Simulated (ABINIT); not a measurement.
## SnS2 (Berndtite-2T): G0W0 with and without spin-orbit coupling

Is the spin-orbit change of the gap of SnS2 (Berndtite-2T) the same in DFT and in GW?

Method: PBE and many-body steps on it, plane waves, in ABINIT 10.8.3.

The database entry behind the starting cell differs from later determinations by our own check (c about 0.5 % short), so it need not match the best structure at ambient conditions.

### Step 1. Starting point

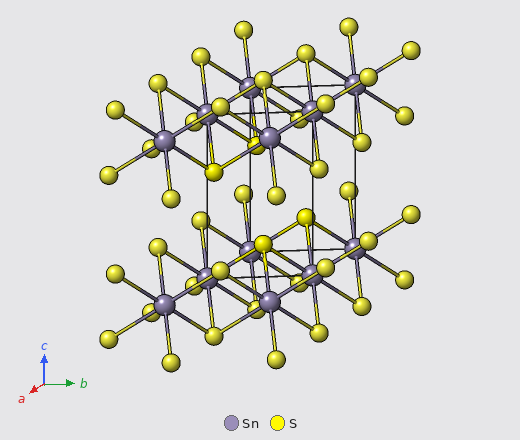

The starting structure, seen slightly off an axis (tin purple, sulfur yellow). 2×1×1 cells are drawn. Some periodic images of atoms are drawn too.

The cell and positions come from the Crystallography Open Database and are kept as given unless a step says otherwise.

### Step 2. Empty states on the mesh, 3×3×2 mesh, 120 bands

This step: ABINIT 10.8.3; DFT, PBE, plane waves, norm-conserving pseudopotentials.

The sums over transitions need many empty states on a uniform mesh; this step solves for them.

The input, run.abi:

```
acell 3*1.0 Angstrom
rprim 
  3.639000000016 -0.000000000004 0.000000000000
  -1.819500000005 3.151466444388 0.000000000000
  0.000000000000 0.000000000000 5.868000000000
ntypat 2
znucl 50 16
natom 3
typat 1 2 2
xred 
  0.000000000000 0.000000000000 0.000000000000
  0.333333333333 0.666666666667 0.250000000000
  0.666666666667 0.333333333333 0.750000000000
pp_dirpath "pseudos"
pseudos "Sn.upf, S.upf"
ecut 38
ngkpt 3 3 2
nshiftk 1
shiftk 0 0 0
kptopt 1
chksymbreak 0
iscf -2
irdden 1
istwfk *1
nband 120
nbdbuf 10
tolwfr 1e-09
nstep 60
prtvol 0
indata_prefix "in"
outdata_prefix "out"
tmpdata_prefix "tmp"
```

Started as:

```sh
$ OMP_NUM_THREADS=1 mpirun -n 4 abinit run.abi > log
```

Numbers of over 12 decimals in the logs are rounded to 6 here.

What it wrote:

```text
.Version 10.8.3 of ABINIT. v10.8.2 released Aug 2026.

 Symmetries : space group P-3 m 1 (#164); Bravais hP (primitive hexag.)
[... echo of the input left out ...]
== DATASET  1 ==================================================================
-   mpi_nproc: 4, omp_nthreads: 1 (-1 if OMP is not activated)

--- !DatasetInfo
iteration_state: {dtset: 1, }
dimensions: {natom: 3, nkpt: 6, mband: 120, nsppol: 1, nspinor: 1, nspden: 1, mpw: 5155, }
cutoff_energies: {ecut:  38.0, pawecutdg:  -1.0, }
[...]
2.36636    2.36636    2.40646    2.40646    2.43447    2.55460    2.56626    2.58404
   2.58404    2.61287    2.61289    2.61303    2.61735    2.65074    2.65232    2.66122
 prteigrs : prtvol=0 or 1, do not print more k-points.

== END DATASET(S) ==============================================================
================================================================================

 -outvars: echo values of variables after computation  --------
            nband         120
             nkpt           6
          spgroup         164
 [... the other variables as echoed above ...]

 Calculation completed.
```

Wall time 33 s (4 MPI ranks of Arm Neoverse V2, shared host); peak memory 0.33 GiB; 2.2 min of CPU time.

Numbers from this step:

```
gap                                                           : 1.903 eV
k of the valence top                                          : 0, 0, 0
k of the conduction bottom                                    : 0.3333, 0, 0.5
least direct gap                                              : 1.967 eV
k points computed                                             : 6
lowest point of the top converged band, above the valence top : 61.9903 eV
```

On this mesh the gap is 1.903 eV.

The density comes from a self-consistent run that is not shown.

### Step 3. Screening, 3×3×2 mesh, 110 bands, screening to 133.3 eV

The RPA dielectric matrix is built and inverted for each q.

This step: RPA screening on PBE, plane waves, norm-conserving pseudopotentials.

run.abi, as its differences from that of step 2:

```diff
@@ -21,10 +21,11 @@
 chksymbreak 0
-iscf -2
-irdden 1
 istwfk *1
-nband 120
-nbdbuf 10
-tolwfr 1e-09
-nstep 60
-prtvol 0
+occopt 1
+irdwfk 1
+optdriver 3
+nband 110
+ecuteps 4.9
+inclvkb 0
+awtr 1
+symchi 1
 indata_prefix "in"
```

What it wrote:

```text
.Version 10.8.3 of ABINIT. v10.8.2 released Aug 2026.

 Symmetries : space group P-3 m 1 (#164); Bravais hP (primitive hexag.)
[... echo of the input left out ...]
== DATASET  1 ==================================================================
-   mpi_nproc: 4, omp_nthreads: 1 (-1 if OMP is not activated)

--- !DatasetInfo
iteration_state: {dtset: 1, }
dimensions: {natom: 3, nkpt: 6, mband: 110, nsppol: 1, nspinor: 1, nspden: 1, mpw: 5155, }
cutoff_energies: {ecut:  38.0, pawecutdg:  -1.0, }
electrons: {nelect:   3.40000000E+01, charge:   0.00000000E+00, occopt:   1.00000000E+00, tsmear:   1.00000000E-02, }

 SCREENING: Calculation of the susceptibility and dielectric matrices

 Based on a program developped by R.W. Godby, V. Olevano, G. Onida, and L. Reining.
 Incorporated in ABINIT by V. Olevano, G.-M. Rignanese, and M. Torrent.
.Using double precision arithmetic ; gwpc =  8

[... cell and pseudopotentials left out ...]
--------------------------------------------------------------------------------

 ==== K-mesh for the wavefunctions ====
 Number of points in the irreducible wedge :     6
[... list of points left out ...]
 Together with 12 symmetry operations and time-reversal symmetry
 yields    18 points in the full Brillouin Zone.

 ==== Q-mesh for the screening function ====
 Number of points in the irreducible wedge :     6
[... list of points left out ...]
 Together with 12 symmetry operations and time-reversal symmetry
 yields    18 points in the full Brillouin Zone.

 setmesh: FFT mesh size selected  =    24x   24x   45
          total number of points  =        25920

 vcoul_init : cutoff-mode = AUXILIARY_FUNCTION
 q-points for optical limit:   1
     1)      0.000010    0.000020    0.000030

- screening: taking advantage of time-reversal symmetry
- Maximum band index for partially occupied states nbvw = 17
- Remaining bands to be divided among processors   nbcw = 93
- Number of bands treated by each node ~23

 Number of electrons calculated from density =   34.0000; Expected =   34.0000
 average of density, n =  0.074868
 r_s =    1.4719
 omega_plasma =   26.3939 [eV]

 calculating chi0 at frequencies [eV] :
  1    0.000000E+00    0.000000E+00
  2    0.000000E+00    2.639395E+01

--------------------------------------------------------------------------------
  q-point number  1        q = ( 0.000000, 0.000000, 0.000000) [r.l.u.]
--------------------------------------------------------------------------------
[... chi0 elements left out ...]
 For q-point:  0.000010 0.000020 0.000030
  dielectric constant =  12.2728
  dielectric constant without local fields =  14.4271

  Average fulfillment of the sum rule on Im[epsilon] for q-point    1 :     59.74  [%]
[... wings left out ...]
  q-point number  2        q = ( 0.333333, 0.000000, 0.000000) [r.l.u.]
--------------------------------------------------------------------------------
[... chi0 elements left out ...]
  Average fulfillment of the sum rule on Im[epsilon] for q-point    2 :     64.58  [%]

 [... 4 further q-points ...]
```

Run time: 13 s. Hardware: 4 MPI ranks; peak memory 0.72 GiB.

This step gave:

- ε∞ with local fields, on this mesh, along the program's q direction: 12.27
- the same without local fields: 14.43
- plasma frequency: 26.39 eV
- plane waves in the screening matrix: 245

Local fields lower ε∞ by 15 %. On a Γ-centred mesh this coarse the value itself is usually too large, while a short band sum pulls it down.

### Step 4. Scalar-relativistic

The self-energy is evaluated for the states that the input lists, and the levels follow from it, in one-shot runs by the linearised quasiparticle equation.

This step: G0W0 on PBE, plane waves, norm-conserving pseudopotentials.

run.abi, as its differences from that of step 3:

```diff
@@ -24,8 +24,19 @@
 irdwfk 1
-optdriver 3
+optdriver 4
 nband 110
+gwcalctyp 0
+ecutsigx 38
+symsigma 1
+nkptgw 3
+kptgw 
+  0.0000000000 0.0000000000 0.0000000000
+  0.3333333333 0.0000000000 0.5000000000
+  0.0000000000 0.0000000000 0.5000000000
+bdgw 
+  15 19
+  16 19
+  16 19
 ecuteps 4.9
-inclvkb 0
-awtr 1
-symchi 1
+irdscr 1
+ppmodel 1
 indata_prefix "in"
```

What it wrote:

```text
.Version 10.8.3 of ABINIT. v10.8.2 released Aug 2026.

 Symmetries : space group P-3 m 1 (#164); Bravais hP (primitive hexag.)
[... echo of the input left out ...]
== DATASET  1 ==================================================================
-   mpi_nproc: 4, omp_nthreads: 1 (-1 if OMP is not activated)

--- !DatasetInfo
iteration_state: {dtset: 1, }
dimensions: {natom: 3, nkpt: 6, mband: 110, nsppol: 1, nspinor: 1, nspden: 1, mpw: 5155, }
cutoff_energies: {ecut:  38.0, pawecutdg:  -1.0, }
electrons: {nelect:   3.40000000E+01, charge:   0.00000000E+00, occopt:   1.00000000E+00, tsmear:   1.00000000E-02, }

 SIGMA: Calculation of the GW corrections

 Based on a program developped by R.W. Godby, V. Olevano, G. Onida, and L. Reining.
 Incorporated in ABINIT by V. Olevano, G.-M. Rignanese, and M. Torrent.
.Using double precision arithmetic ; gwpc =  8

[... cell and pseudopotentials left out ...]
--------------------------------------------------------------------------------

 ==== K-mesh for the wavefunctions ====
 Number of points in the irreducible wedge :     6
[... list of points left out ...]
 Together with 12 symmetry operations and time-reversal symmetry
 yields    18 points in the full Brillouin Zone.

 ==== Q-mesh for screening function ====
 Number of points in the irreducible wedge :     6
[... list of points left out ...]
 Together with 12 symmetry operations and time-reversal symmetry
 yields    18 points in the full Brillouin Zone.

 vcoul_init : cutoff-mode = AUXILIARY_FUNCTION
 q-points for optical limit:   1
     1)      0.000010    0.000020    0.000030
 setmesh: FFT mesh size selected  =    36x   36x   64
          total number of points  =        82944

 Number of electrons calculated from density =   34.0000; Expected =   34.0000
 average of density, n =  0.074868
 r_s =    1.4719
 omega_plasma =   26.3939 [eV]

 === KS Band Gaps ===
  >>>> For spin  1
   Minimum direct gap =   1.9668 [eV], located at k-point      :   0.0000  0.0000  0.0000
   Fundamental gap    =   1.9035 [eV], Top of valence bands at :   0.0000  0.0000  0.0000
                                       Bottom of conduction at :   0.3333  0.0000  0.5000
 SIGMA fundamental parameters:
 PLASMON POLE MODEL  1
 number of plane-waves for SigmaX                 5155
 number of plane-waves for SigmaC and W            245
 number of plane-waves for wavefunctions          5155
 number of bands                                   110
 number of independent spin polarizations            1
 number of spinorial components                      1
 number of k-points in IBZ                           6
 number of q-points in IBZ                           6
 number of symmetry operations                      12
 number of k-points in BZ                           18
 number of q-points in BZ                           18
 number of frequencies for dSigma/dE                 9
 frequency step for dSigma/dE [eV]                0.25
 number of omega for Sigma on real axis              0
 max omega for Sigma on real axis  [eV]           0.00
 zcut for avoiding poles [eV]                     0.10

 EPSILON^-1 parameters (SCR file):
 dimension of the eps^-1 matrix on file            245
 dimension of the eps^-1 matrix used               245
 number of plane-waves for wavefunctions          5155
 number of bands                                   110
 number of q-points in IBZ                           6
 number of frequencies                               2
 number of real frequencies                          1
 number of imag frequencies                          1

 matrix elements of self-energy operator (all in [eV])

 Perturbative Calculation

--- !SelfEnergy_ee
iteration_state: {dtset: 1, }
kpoint     : [   0.000,    0.000,    0.000, ]
spin       : 1
KS_gap     :    1.967
QP_gap     :    2.862
Delta_QP_KS:    0.895
data: !SigmaeeData |
     Band     E0 <VxcDFT>   SigX SigC(E0)      Z dSigC/dE  Sig(E)    E-E0       E
       15   4.476 -13.684 -16.341   2.247   0.774  -0.292 -14.002  -0.317   4.158
       16   4.476 -13.684 -16.341   2.247   0.774  -0.292 -14.002  -0.317   4.158
       17   4.862 -13.523 -16.120   2.162   0.775  -0.290 -13.860  -0.336   4.525
       18   6.828 -13.103  -8.858  -3.549   0.801  -0.248 -12.545   0.559   7.387
       19   8.516 -10.943  -6.247  -4.143   0.813  -0.230 -10.493   0.450   8.966

--- !SelfEnergy_ee
iteration_state: {dtset: 1, }
kpoint     : [   0.333,    0.000,    0.500, ]
spin       : 1
KS_gap     :    2.444
QP_gap     :    3.330
Delta_QP_KS:    0.886
data: !SigmaeeData |
     Band     E0 <VxcDFT>   SigX SigC(E0)      Z dSigC/dE  Sig(E)    E-E0       E
       16   3.792 -12.736 -15.637   2.360   0.776  -0.289 -13.155  -0.419   3.372
[...]
--- !SelfEnergy_ee
iteration_state: {dtset: 1, }
kpoint     : [   0.000,    0.000,    0.500, ]
spin       : 1
KS_gap     :    3.371
QP_gap     :    4.345
Delta_QP_KS:    0.974
data: !SigmaeeData |
     Band     E0 <VxcDFT>   SigX SigC(E0)      Z dSigC/dE  Sig(E)    E-E0       E
[...]
17   4.615 -13.802 -16.412   2.212   0.775  -0.290 -14.111  -0.309   4.306
       18   7.986 -13.896  -9.397  -3.663   0.796  -0.256 -13.231   0.666   8.652
       19   8.596 -11.147  -6.403  -4.172   0.810  -0.234 -10.683   0.464   9.060

== END DATASET(S) ==============================================================
================================================================================

 -outvars: echo values of variables after computation  --------
           etotal      0.0000000000E+00
            nband         110
             nkpt           6
          spgroup         164
 [... the other variables as echoed above ...]

 Calculation completed.
```

The job ended after 9.8 s (4 MPI ranks; peak memory 0.71 GiB; 39 s of CPU time).

This step gave:

```
G0W0 gap on the points computed              : 2.776 eV
starting gap on the mesh                     : 1.903 eV
k of the valence top                         : 0, 0, 0
k of the conduction bottom                   : 0.3333, 0, 0.5
Z at the valence top                         : 0.775
Z at the conduction bottom                   : 0.799
least direct G0W0 gap on the computed points : 2.862 eV
```

The gap on the mesh goes from 1.90 eV to 2.78 eV, a correction of +0.87 eV.

### Step 5. Empty states on the mesh, 3×3×2 mesh, 242 bands

This step: DFT, PBE with spin-orbit coupling, plane waves, norm-conserving pseudopotentials.

run.abi, as its differences from that of step 4:

```diff
@@ -16,2 +16,3 @@
 ecut 38
+nspinor 2
 ngkpt 3 3 2
@@ -21,22 +22,10 @@
 chksymbreak 0
+iscf -2
+irdden 1
 istwfk *1
-occopt 1
-irdwfk 1
-optdriver 4
-nband 110
-gwcalctyp 0
-ecutsigx 38
-symsigma 1
-nkptgw 3
-kptgw 
-  0.0000000000 0.0000000000 0.0000000000
-  0.3333333333 0.0000000000 0.5000000000
-  0.0000000000 0.0000000000 0.5000000000
-bdgw 
-  15 19
-  16 19
-  16 19
-ecuteps 4.9
-irdscr 1
-ppmodel 1
+nband 242
+nbdbuf 22
+tolwfr 1e-09
+nstep 60
+prtvol 0
 indata_prefix "in"
```

What it wrote:

```text
.Version 10.8.3 of ABINIT. v10.8.2 released Aug 2026.

 Symmetries : space group P-3 m 1 (#164); Bravais hP (primitive hexag.)
[... echo of the input left out ...]
== DATASET  1 ==================================================================
-   mpi_nproc: 4, omp_nthreads: 1 (-1 if OMP is not activated)

--- !DatasetInfo
iteration_state: {dtset: 1, }
dimensions: {natom: 3, nkpt: 6, mband: 242, nsppol: 1, nspinor: 2, nspden: 1, mpw: 5155, }
cutoff_energies: {ecut:  38.0, pawecutdg:  -1.0, }
[...]
2.58757    2.58757    2.61291    2.61291    2.61335    2.61335    2.61345    2.61345
   2.61762    2.61762    2.65014    2.65014    2.65131    2.65131    2.66097    2.66097
   2.66168    2.66168
 prteigrs : prtvol=0 or 1, do not print more k-points.

== END DATASET(S) ==============================================================
================================================================================

 -outvars: echo values of variables after computation  --------
            nband         242
             nkpt           6
          spgroup         164
 [... the other variables as echoed above ...]

 Calculation completed.
```

It took 3.7 min on 4 MPI ranks; peak memory 0.53 GiB.

Numbers from this step:

| Quantity | Value |
| --- | --- |
| gap | 1.900 eV |
| k of the valence top | 0, 0, 0 |
| k of the conduction bottom | 0.3333, 0, 0.5 |
| least direct gap | 1.966 eV |
| k points computed | 6 |
| lowest point of the top converged band, above the valence top | 61.9794 eV |

On this mesh the gap is 1.900 eV.

The density comes from a self-consistent run that is not shown, made with spin-orbit coupling and fully relativistic files.

### Step 6. Screening, 3×3×2 mesh, 220 bands, screening to 133.3 eV

This step: RPA screening on PBE with spin-orbit coupling, plane waves, norm-conserving pseudopotentials.

run.abi, as its differences from that of step 5:

```diff
@@ -22,10 +22,11 @@
 chksymbreak 0
-iscf -2
-irdden 1
 istwfk *1
-nband 242
-nbdbuf 22
-tolwfr 1e-09
-nstep 60
-prtvol 0
+occopt 1
+irdwfk 1
+optdriver 3
+nband 220
+ecuteps 4.9
+inclvkb 0
+awtr 1
+symchi 1
 indata_prefix "in"
```

What it wrote:

```text
.Version 10.8.3 of ABINIT. v10.8.2 released Aug 2026.

 Symmetries : space group P-3 m 1 (#164); Bravais hP (primitive hexag.)
[... echo of the input left out ...]
== DATASET  1 ==================================================================
-   mpi_nproc: 4, omp_nthreads: 1 (-1 if OMP is not activated)

--- !DatasetInfo
iteration_state: {dtset: 1, }
dimensions: {natom: 3, nkpt: 6, mband: 220, nsppol: 1, nspinor: 2, nspden: 1, mpw: 5155, }
cutoff_energies: {ecut:  38.0, pawecutdg:  -1.0, }
electrons: {nelect:   3.40000000E+01, charge:   0.00000000E+00, occopt:   1.00000000E+00, tsmear:   1.00000000E-02, }

 SCREENING: Calculation of the susceptibility and dielectric matrices

 Based on a program developped by R.W. Godby, V. Olevano, G. Onida, and L. Reining.
 Incorporated in ABINIT by V. Olevano, G.-M. Rignanese, and M. Torrent.
.Using double precision arithmetic ; gwpc =  8

[... cell and pseudopotentials left out ...]
--------------------------------------------------------------------------------

 ==== K-mesh for the wavefunctions ====
 Number of points in the irreducible wedge :     6
[... list of points left out ...]
 Together with 12 symmetry operations and time-reversal symmetry
 yields    18 points in the full Brillouin Zone.

 ==== Q-mesh for the screening function ====
 Number of points in the irreducible wedge :     6
[... list of points left out ...]
 Together with 12 symmetry operations and time-reversal symmetry
 yields    18 points in the full Brillouin Zone.

 setmesh: FFT mesh size selected  =    24x   24x   45
          total number of points  =        25920

 vcoul_init : cutoff-mode = AUXILIARY_FUNCTION
 q-points for optical limit:   1
     1)      0.000010    0.000020    0.000030

- screening: taking advantage of time-reversal symmetry
- Maximum band index for partially occupied states nbvw = 34
- Remaining bands to be divided among processors   nbcw = 186
- Number of bands treated by each node ~46

 Number of electrons calculated from density =   34.0000; Expected =   34.0000
 average of density, n =  0.074868
 r_s =    1.4719
 omega_plasma =   26.3939 [eV]

 calculating chi0 at frequencies [eV] :
  1    0.000000E+00    0.000000E+00
  2    0.000000E+00    2.639395E+01

--------------------------------------------------------------------------------
  q-point number  1        q = ( 0.000000, 0.000000, 0.000000) [r.l.u.]
--------------------------------------------------------------------------------
[... chi0 elements left out ...]
 For q-point:  0.000010 0.000020 0.000030
  dielectric constant =  12.2887
  dielectric constant without local fields =  14.4465

  Average fulfillment of the sum rule on Im[epsilon] for q-point    1 :     59.78  [%]
[... wings left out ...]
  q-point number  2        q = ( 0.333333, 0.000000, 0.000000) [r.l.u.]
--------------------------------------------------------------------------------
[... chi0 elements left out ...]
  Average fulfillment of the sum rule on Im[epsilon] for q-point    2 :     64.62  [%]

 [... 4 further q-points ...]
```

Run time: 1.9 min. Hardware: 4 MPI ranks; peak memory 2.1 GiB.

This step gave:

- ε∞ with local fields, on this mesh, along the program's q direction: 12.29
- the same without local fields: 14.45
- plasma frequency: 26.39 eV
- plane waves in the screening matrix: 245

[end of part 1 of 2]

[Paths, hosts, dates, memory and timing lines, banners, echoed tables and standing remarks are left out of the program output.]

[Logs are printed without paths, hosts, clocks, repeated set-up lines and the standing remarks that a program may print on its own settings, such as how far it seeks lower states.]

[Runs of the session that timed out or met a known fault of the program may be left out.]

[Hosts, paths, dates, database ids (printed as entryN), source tags and the programs' standing remarks are cut or masked in the printed files.]

[G0W0 gaps are taken among the corrected bands and points alone; a level outside them can change the order at an edge.]

[Where the unnamed code stands beside ABINIT at settings called matched, ABINIT's density can come from a denser mesh and the files from another edition; pairs whose starting gaps differed by over 0.03 eV were left out, so agreement reads better than it is.]
